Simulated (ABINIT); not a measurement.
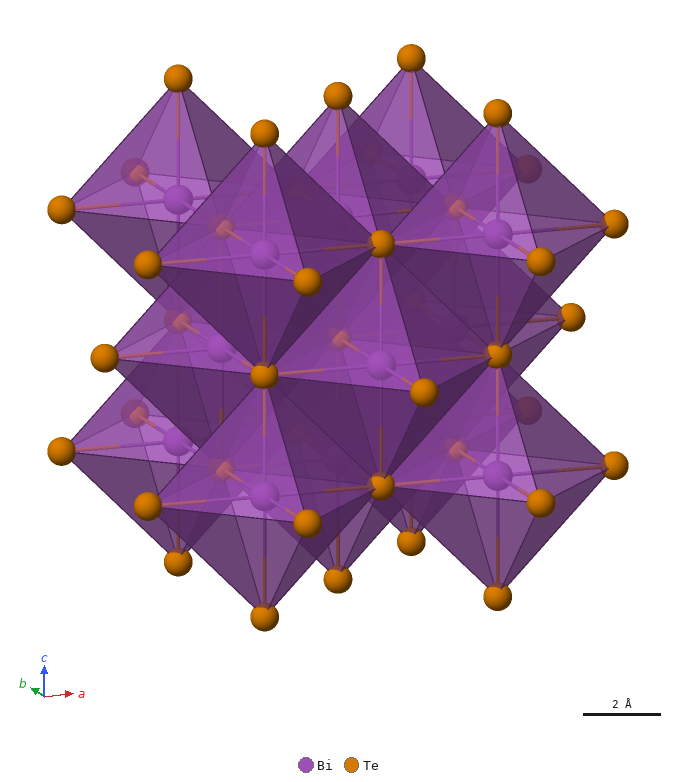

Figure 1. The structure (polyhedral view of the cell 4 times as large as that of the calculation, set on its symmetry axes, seen slightly off an axis; polyhedra are completed across the faces of the cell). An atom can appear more than once, as a periodic image.

Run report: BiTe, positron calculation (part 1 of 2)

BiTe (Fm-3m, 2 atoms in the cell), computed with Kohn-Sham DFT of a periodic cell, PBEsol, JTH PAW PBE v2.0, no spin polarisation (ABINIT 10.8.3).

The structure derives from an entry of the Crystallography Open Database.

### Input
```
# Datasets
ndtset 2

# Pseudopotentials
pp_dirpath "./"
pseudos "Bi.GGA_PBE-JTH.xml, Te.GGA_PBE-JTH.xml"

# Structure
acell 4.5749808743 4.5749808743 4.5749808743 Angstrom
rprim
     0.0000000000     0.7071067812     0.7071067812
     0.7071067812     0.0000000000     0.7071067812
     0.7071067812     0.7071067812     0.0000000000
ntypat 2
znucl 83 52
natom 2
typat 1 2
xred
            0.0            0.0            0.0
            1/2            1/2            1/2

# Plane-wave basis
ecut 517.016339 eV
pawecutdg 38.0

# Exchange and correlation
ixc -116133

# SCF cycle
nstep 80

# Output
iomode 3
prteig 0
prtebands 0
prtwf 0

# Dataset 1: electrons
kptopt1 1
ngkpt1 5 5 5
nshiftk1 1
shiftk1 0.0 0.0 0.0
nband1 15
occopt1 3
tsmear1 0.00183747
tolvrs1 1.0e-10
prtden1 1

# Dataset 2: positron in the electrons' density
positron2 1
ixcpositron2 3
getden2 1
kptopt2 0
nkpt2 1
kpt2 0.0 0.0 0.0
nband2 1
occopt2 2
occ2 1.0
posocc2 1.0
toldfe2 1.0e-7
nline2 10
nnsclo2 2
optforces2 0
optstress2 0
prtden2 0
```

Command:
```bash
abinit run.abi > log 2>&1
```

### Log
```
.Version 10.8.3 of ABINIT
 DATASET    1 : space group Fm -3 m (#225); Bravais cF (face-center cubic)
================================================================================
 Values of the parameters that define the memory need for DATASET  1.
     intxc =       0    ionmov =       0      iscf =      17    lmnmax =      18
     lnmax =       6     mgfft =      36  mpssoang =       3    mqgrid =    3001
     natom =       2  nloc_mem =       2    nspden =       1   nspinor =       1
    nsppol =       1      nsym =      48    n1xccc =       1    ntypat =       2
    occopt =       3   xclevel =       2
       mpw =        1832          nfft =       46656          nkpt =          10
 PAW method is used; the additional fine FFT grid is defined by:
   mgfftf=        48    nfftf =    110592
================================================================================
================================================================================

 DATASET    2 : space group Fm -3 m (#225); Bravais cF (face-center cubic)
================================================================================
 Values of the parameters that define the memory need for DATASET  2.
     intxc =       0    ionmov =       0      iscf =      17    lmnmax =      18
     lnmax =       6     mgfft =      36  mpssoang =       3    mqgrid =    3001
     natom =       2  nloc_mem =       2    nspden =       1   nspinor =       1
    nsppol =       1      nsym =      48    n1xccc =       1    ntypat =       2
    occopt =       2   xclevel =       2
       mpw =         904          nfft =       46656          nkpt =           1
 PAW method is used; the additional fine FFT grid is defined by:
   mgfftf=        48    nfftf =    110592
================================================================================
================================================================================

--------------------------------------------------------------------------------
------------- Echo of variables that govern the present computation ------------
--------------------------------------------------------------------------------
 -outvars: echo values of preprocessed input variables --------
            acell      8.6454608837E+00  8.6454608837E+00  8.6454608837E+00 Bohr
              amu      2.08980370E+02  1.27600000E+02
             ecut      1.90000000E+01 Hartree
           getden1          0
           getden2          1
              ixc     -116133
      ixcpositron1          1
      ixcpositron2          3
           jdtset        1    2
           kptopt1          1
           kptopt2          0
         kptrlatt        5    0    0      0    5    0      0    0    5
          kptrlen1     4.32273044E+01
          kptrlen2     3.00000000E+01
            natom           2
            nband1         15
            nband2          1
           ndtset           2
            ngfft          36      36      36
          ngfftdg          48      48      48
             nkpt1         10
             nkpt2          1
            nline1          4
            nline2         10
           nnsclo1          0
           nnsclo2          2
            nstep          80
             nsym          48
           ntypat           2
           occopt1          3
           occopt2          2
        optforces1          2
        optforces2          0
        optstress1          1
        optstress2          0
        pawecutdg      3.80000000E+01 Hartree
         positron1          0
         positron2          1
           prtden1          1
           prtden2          0
        prtebands           0
           prteig           0
            prtwf           0
            rprim      0.0000000000E+00  7.0710678120E-01  7.0710678120E-01
                       7.0710678120E-01  0.0000000000E+00  7.0710678120E-01
                       7.0710678120E-01  7.0710678120E-01  0.0000000000E+00
           shiftk1     0.00000000E+00  0.00000000E+00  0.00000000E+00
           shiftk2     5.00000000E-01  5.00000000E-01  5.00000000E-01
          spgroup         225
           toldfe1     0.00000000E+00 Hartree
           toldfe2     1.00000000E-07 Hartree
           tolvrs1     1.00000000E-10
           tolvrs2     0.00000000E+00
           tsmear1     1.83747000E-03 Hartree
           tsmear2     1.00000000E-02 Hartree
            typat      1  2
           useylm           1
           xangst      0.0000000000E+00  0.0000000000E+00  0.0000000000E+00
                       3.2350000001E+00  3.2350000001E+00  3.2350000001E+00
            xcart      0.0000000000E+00  0.0000000000E+00  0.0000000000E+00
                       6.1132640175E+00  6.1132640175E+00  6.1132640175E+00
             xred      0.0000000000E+00  0.0000000000E+00  0.0000000000E+00
                       5.0000000000E-01  5.0000000000E-01  5.0000000000E-01
            znucl       83.00000   52.00000

================================================================================

 chkinp: Checking input parameters for consistency, jdtset=   1.

 chkinp: Checking input parameters for consistency, jdtset=   2.

================================================================================
== DATASET  1 ==================================================================

--- !DatasetInfo
iteration_state: {dtset: 1, }
dimensions: {natom: 2, nkpt: 10, mband: 15, nsppol: 1, nspinor: 1, nspden: 1, mpw: 1832, }
cutoff_energies: {ecut:  19.0, pawecutdg:  38.0, }
electrons: {nelect:   2.10000000E+01, charge:   0.00000000E+00, occopt:   3.00000000E+00, tsmear:   1.83747000E-03, }
meta: {optdriver: 0, ionmov: 0, optcell: 0, iscf: 17, paral_kgb: 0, }
...

 Real(R)+Recip(G) space primitive vectors, cartesian coordinates (Bohr,Bohr^-1):
 R(1)=  0.0000000  6.1132640  6.1132640  G(1)= -0.0817894  0.0817894  0.0817894
 R(2)=  6.1132640  0.0000000  6.1132640  G(2)=  0.0817894 -0.0817894  0.0817894
 R(3)=  6.1132640  6.1132640  0.0000000  G(3)=  0.0817894  0.0817894 -0.0817894
 Unit cell volume ucvol=  4.5692977E+02 bohr^3
 Angles (23,13,12)=  6.00000000E+01  6.00000000E+01  6.00000000E+01 degrees

 Coarse grid specifications (used for wave-functions):

 getcut: wavevector=  0.0000  0.0000  0.0000  ngfft=  36  36  36
         ecut(hartree)=     19.000   => boxcut(ratio)=   2.12213

 Fine grid specifications (used for densities):

 getcut: wavevector=  0.0000  0.0000  0.0000  ngfft=  48  48  48
         ecut(hartree)=     38.000   => boxcut(ratio)=   2.00077

--- Pseudopotential description ------------------------------------------------
- pspini: atom type   1  psp file is ./Bi.GGA_PBE-JTH.xml
 Pseudopotential format is: paw10
 basis_size (lnmax)=  6 (lmn_size= 18), orbitals=   0   0   1   1   2   2
 Spheres core radius: rc_sph= 2.41230754
 Shapefunction is BESSEL type: shapef(r,l)=aa(1,l)*jl(q(1,l)*r)+aa(2,l)*jl(q(2,l)*r)
 Radius for shape functions =  2.20555141
 Compensation charge density is not taken into account in XC energy/potential

- pspini: atom type   2  psp file is ./Te.GGA_PBE-JTH.xml
 Pseudopotential format is: paw10
 basis_size (lnmax)=  4 (lmn_size=  8), orbitals=   0   0   1   1
 Spheres core radius: rc_sph= 2.31107438
 Shapefunction is SIN type: shapef(r)=[sin(pi*r/rshp)/(pi*r/rshp)]**2
 Radius for shape functions =  2.10488624
 Compensation charge density is not taken into account in XC energy/potential

   2.90070400E+03                                ecore*ucvol(ha*bohr**3)
--------------------------------------------------------------------------------

================================================================================

--- !BeginCycle
iteration_state: {dtset: 1, }
solver: {iscf: 17, nstep: 80, nline: 4, wfoptalg: 10, }
tolerances: {tolvrs: 1.00E-10, }
...

     iter   Etot(hartree)      deltaE(h)  residm     nres2
 ETOT  1  -78.757573963237    -7.876E+01 9.532E+00 3.125E+00
 ETOT  2  -80.541146016245    -1.784E+00 1.599E-01 1.778E+00
 ETOT  3  -80.536404711380     4.741E-03 4.960E-02 4.252E-01
 ETOT  4  -80.535917958134     4.868E-04 2.676E-03 1.432E-01
 ETOT  5  -80.535409890926     5.081E-04 1.191E-03 1.562E-02
 ETOT  6  -80.535367830715     4.206E-05 8.208E-04 7.839E-04
 ETOT  7  -80.535373930538    -6.100E-06 1.138E-04 1.001E-04
 ETOT  8  -80.535374394642    -4.641E-07 1.081E-04 1.004E-05
 ETOT  9  -80.535374424451    -2.981E-08 1.660E-04 5.339E-07
 ETOT 10  -80.535374425641    -1.190E-09 3.190E-05 8.673E-09
 ETOT 11  -80.535374426329    -6.881E-10 5.558E-05 1.127E-09
 ETOT 12  -80.535374426352    -2.267E-11 1.131E-05 1.674E-10
 ETOT 13  -80.535374426355    -2.998E-12 1.773E-05 1.984E-11

 At SCF step   13       nres2   =  1.98E-11 < tolvrs=  1.00E-10 =>converged.

 Cartesian components of stress tensor (hartree/bohr^3)
  sigma(1 1)=  7.90996548E-05  sigma(3 2)=  0.00000000E+00
  sigma(2 2)=  7.90996548E-05  sigma(3 1)=  0.00000000E+00
  sigma(3 3)=  7.90996548E-05  sigma(2 1)=  0.00000000E+00

--- !ResultsGS
iteration_state: {dtset: 1, }
comment   : Summary of ground state results
lattice_vectors:
- [  0.0000000,   6.1132640,   6.1132640, ]
- [  6.1132640,   0.0000000,   6.1132640, ]
- [  6.1132640,   6.1132640,   0.0000000, ]
lattice_lengths: [   8.64546,    8.64546,    8.64546, ]
lattice_angles: [ 60.000,  60.000,  60.000, ] # degrees, (23, 13, 12)
lattice_volume:   4.5692977E+02
convergence: {deltae: -2.998E-12, res2:  1.984E-11, residm:  1.773E-05, diffor: null, }
etotal    :  -8.05353744E+01
entropy   :   0.00000000E+00
fermie    :   1.74080009E-03
cartesian_stress_tensor: # hartree/bohr^3
- [  7.90996548E-05,   0.00000000E+00,   0.00000000E+00, ]
- [  0.00000000E+00,   7.90996548E-05,   0.00000000E+00, ]
- [  0.00000000E+00,   0.00000000E+00,   7.90996548E-05, ]
pressure_GPa:  -2.3272E+00
xred      :
- [  0.0000E+00,   0.0000E+00,   0.0000E+00, Bi]
- [  5.0000E-01,   5.0000E-01,   5.0000E-01, Te]
cartesian_forces: # hartree/bohr
- [ -0.00000000E+00,  -0.00000000E+00,  -0.00000000E+00, ]
- [ -0.00000000E+00,  -0.00000000E+00,  -0.00000000E+00, ]
force_length_stats: {min:   0.00000000E+00, max:   0.00000000E+00, mean:   0.00000000E+00, }
...

 Integrated electronic density in atomic spheres:
 ------------------------------------------------
 Atom  Sphere_radius  Integrated_density
    1        2.41231         12.10838614
    2        2.31107          3.06571447

================================================================================

 ----iterations are completed or convergence reached----

 Mean square residual over all n,k,spin=   17.407E-08; max=  17.734E-06
 reduced coordinates (array xred) for    2 atoms
       0.000000000000      0.000000000000      0.000000000000
       0.500000000000      0.500000000000      0.500000000000
 rms dE/dt=  0.0000E+00; max dE/dt=  0.0000E+00; dE/dt below (all hartree)
    1       0.000000000000      0.000000000000      0.000000000000
    2       0.000000000000      0.000000000000      0.000000000000

 cartesian coordinates (angstrom) at end:
    1      0.00000000000000     0.00000000000000     0.00000000000000
    2      3.23500000007784     3.23500000007783     3.23500000007784

 cartesian forces (hartree/bohr) at end:
    1     -0.00000000000000    -0.00000000000000    -0.00000000000000
    2     -0.00000000000000    -0.00000000000000    -0.00000000000000
 frms,max,avg= 0.0000000E+00 0.0000000E+00   0.000E+00  0.000E+00  0.000E+00 h/b

 cartesian forces (eV/Angstrom) at end:
    1     -0.00000000000000    -0.00000000000000    -0.00000000000000
    2     -0.00000000000000    -0.00000000000000    -0.00000000000000
 frms,max,avg= 0.0000000E+00 0.0000000E+00   0.000E+00  0.000E+00  0.000E+00 e/A
 length scales=  8.645460883693  8.645460883693  8.645460883693 bohr
              =  4.574980874300  4.574980874300  4.574980874300 angstroms
 Fermi (or HOMO) energy (hartree) =   0.00174   Average Vxc (hartree)=  -0.34027
 Eigenvalues (hartree) for nkpt=  10  k points:
 kpt#   1, nband= 15, wtk=  0.00800, kpt=  0.0000  0.0000  0.0000 (reduced coord)
  -0.84757   -0.84757   -0.84752   -0.84752   -0.84752   -0.49897   -0.30123   -0.09436
  -0.09436   -0.09436    0.07954    0.07954    0.07954    0.17113    0.17113
      occupation numbers for kpt#   1
   2.00000    2.00000    2.00000    2.00000    2.00000    2.00000    2.00000    2.00000
   2.00000    2.00000    0.00000    0.00000    0.00000    0.00000    0.00000
 prteigrs : prtvol=0 or 1, do not print more k-points.
```

The ABINIT run behind this (2 atoms in its input) took 17 s (wall time) on one thread of Arm Neoverse V1. The host was shared with other jobs, which can slow a run.
